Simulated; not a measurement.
# H2S (SMILES S): r2SCAN/aug-cc-pVTZ

What is the energy change on altering one bond length of H2S at r2SCAN/aug-cc-pVTZ? 

The results are computed with an electronic-structure code.

34 further runs of the same task are left out: 34 set aside as unsound or not needed.

**What is known from experiment.**

For the gas, Raman spectroscopy puts the symmetric stretch ν₁ at 2602 cm⁻¹ at room temperature, in a natural fluid inclusion that also holds CH₄, CO₂ and N₂ [3]. Infrared absorption of H₂S diluted in SF₆ has its characteristic peak at 2625 cm⁻¹ [2]. The first is assigned to ν₁ but lies roughly 10 cm⁻¹ below the value of the isolated molecule, as expected for a dense gas mixture. The second is a maximum within the rotational structure, not a band origin, and does not separate the symmetric from the antisymmetric stretch.

In ice at 10 K, H₂S formed from SO₂ and H atoms absorbs at 2559 cm⁻¹ [1]. A small band at 1860 cm⁻¹ in the deuterium experiment is assigned to the D–S stretch of solid D₂S [1]. Both belong to molecules with neighbours, which lower the stretching frequency, so the gas values suit a free-molecule calculation better. Harmonic S–H frequencies should be expected roughly 4% above the measured fundamentals.

Photofragment excitation of jet-cooled H₂S in argon gives a single rovibronic line, 0₀₀–1₁₀ (upper–lower), at 71877.7 cm⁻¹, and a feature dominated by 1₁₀–0₀₀ at 71916.5 cm⁻¹ [4]. The rotationless band origin lies between them. These lines test energy differences between specific levels, not a vertical excitation energy.

Sources

[1] "Chemical pathways of SO2 with hydrogen atoms on interstellar ice analogues" (2024, arXiv:2411.09129)
[2] "Electrochemical and Infrared Absorption Spectroscopy Detection of SF6 Decomposition Products" (2017, doi:10.3390/s17112627)
[3] "Phase transitions in natural C-O-H-N-S fluid inclusions - implications for gas mixtures and the behavior of solid H2S at low temperatures" (2021, doi:10.1038/s41467-021-27269-6)
[4] "Rotational and nuclear-spin level dependent photodissociation dynamics of H2S" (2021, doi:10.1038/s41467-021-24782-6)

This is context; the session makes no direct comparison.

## (1) The structure to begin with

H2S has 3 atoms, charge 0, and is taken as a singlet. As SMILES, `S`. Geometry: relaxed at PBE0-D4/def2-TZVP.

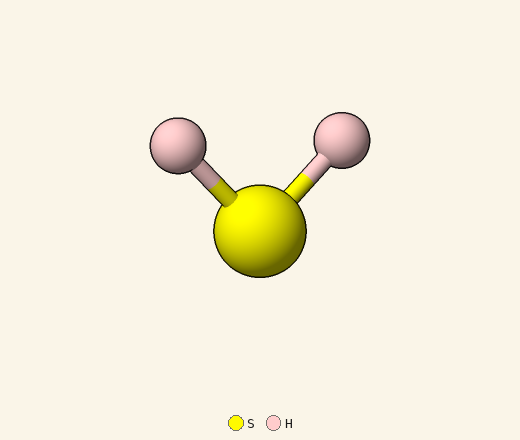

The structure, seen from a chosen angle (sulfur yellow, hydrogen pink).

## (2) The energy at r2SCAN/aug-cc-pVTZ

The input, job.yaml:

```yaml
crystal:
  periodic: [false, false, false]
  atoms:
    - {symbol: S, position_ang: [0.495500, -0.280600, 0.243900]}
    - {symbol: H, position_ang: [0.097900, 0.997700, 0.162400]}
    - {symbol: H, position_ang: [-0.593400, -0.717100, -0.406300]}
basis:
  gaussian:
    orbitals: aug-cc-pVTZ
hamiltonian:
  xc: {name: r2SCAN}
accuracy: high
output: {orbitals: {seedname: orbitals}}
```

Started as:

```
dft run job.yaml --threads 1 --pin off --max-ram 3480MiB --events-out events.jsonl --progress --plain --runs-dir runs
```

Output:

```text
Warning: RAYON_NUM_THREADS=1 ignored (pool sized by the plan → 1); use --threads N
Functional definition: r2SCAN
  name "r2SCAN"
  parameter k0 = 0.174
  parameter k1 = 0.065
  parameter a1 = 4.9479
  exchange = r2scan_x(k0 = k0, k1 = k1, a1 = a1)
  correlation = r2scan_c
1402 factors; integrals over basis functions are off by at most 3.5e-9 eV
mean field evaluation 1: about -10867.0458 eV, gradient 1.5e1 eV
mean field evaluation 2: about -10867.2176 eV, gradient 1.4e1 eV
mean field evaluation 4: about -10867.6665 eV, gradient 5.9e-1 eV
mean field evaluation 8: about -10867.6647 eV, gradient 4.8e-3 eV
mean field evaluation 16: about -10867.6647 eV, gradient 4.9e-8 eV
mean field -10867.66467440 eV, -399.3793104167 hartree, gradient 4.6e-8 eV, S^2 0.000000; 0 other end points of the search recorded, 0 dependent functions left out
reference -10867.66467567 eV, -399.3793104631 hartree; 9, 9 occupied and 87, 87 virtual orbitals, 1402 factors
Total energy: -10867.66467567 eV, -399.3793104631 hartree
```

Wall time 4.5 s (1 thread of Arm Neoverse V2, shared host); peak memory 0.2 GiB.

## (3) The distorted shape

The input, job.yaml:

```yaml
crystal:
  periodic: [false, false, false]
  atoms:
    - {symbol: S, position_ang: [0.822132, -0.149665, 0.438938]}
    - {symbol: H, position_ang: [0.424532, 1.128635, 0.357438]}
    - {symbol: H, position_ang: [-0.593400, -0.717100, -0.406300]}
basis:
  gaussian:
    orbitals: aug-cc-pVTZ
output: {orbitals: {seedname: orbitals}}
accuracy: high
hamiltonian:
  xc: r2scan
```

Started as:

```
dft run job.yaml --threads 1 --pin off --max-ram 3480MiB --events-out events.jsonl --progress --plain --runs-dir runs
```

Output (excerpt; [...] marks lines left out):

```text
Warning: RAYON_NUM_THREADS=1 ignored (pool sized by the plan → 1); use --threads N
[... 7 set-up lines as earlier in the session ...]
1413 factors; integrals over basis functions are off by at most 3.5e-9 eV
mean field evaluation 1: about -10865.9517 eV, gradient 1.4e1 eV
mean field evaluation 2: about -10865.3859 eV, gradient 1.9e1 eV
mean field evaluation 4: about -10866.5342 eV, gradient 6.2e-1 eV
mean field evaluation 8: about -10866.5316 eV, gradient 1.7e-2 eV
mean field evaluation 16: about -10866.5316 eV, gradient 1.3e-6 eV
mean field -10866.53164083 eV, -399.3376722008 hartree, gradient 7.7e-8 eV, S^2 0.000000; 0 other end points of the search recorded, 0 dependent functions left out
reference -10866.53164214 eV, -399.3376722488 hartree; 9, 9 occupied and 87, 87 virtual orbitals, 1413 factors
Total energy: -10866.53164214 eV, -399.3376722488 hartree
```

It took 4.5 s on 1 thread of Arm Neoverse V2, shared host; peak memory 0.19 GiB.

## (4) Outcome

At r2SCAN/aug-cc-pVTZ:

```
                                                         quantity          value
                                        first shape: total energy  -399.37931 Eh
                                         first shape: HOMO energy       -6.56 eV
                                         first shape: LUMO energy       -0.18 eV
                                       first shape: HOMO–LUMO gap        6.39 eV
                                    distorted shape: total energy  -399.33767 Eh
                                     distorted shape: HOMO energy       -6.50 eV
                                     distorted shape: LUMO energy       -2.55 eV
                                   distorted shape: HOMO–LUMO gap        3.95 eV
energy change with the S1–H3 bond stretched from 1.341 to 1.744 Å       1.133 eV
```

With the S1–H3 bond stretched from 1.341 to 1.744 Å the energy rises by 1.13 eV (109 kJ/mol). The first shape isn't relaxed at this level, so the change isn't measured from a minimum.
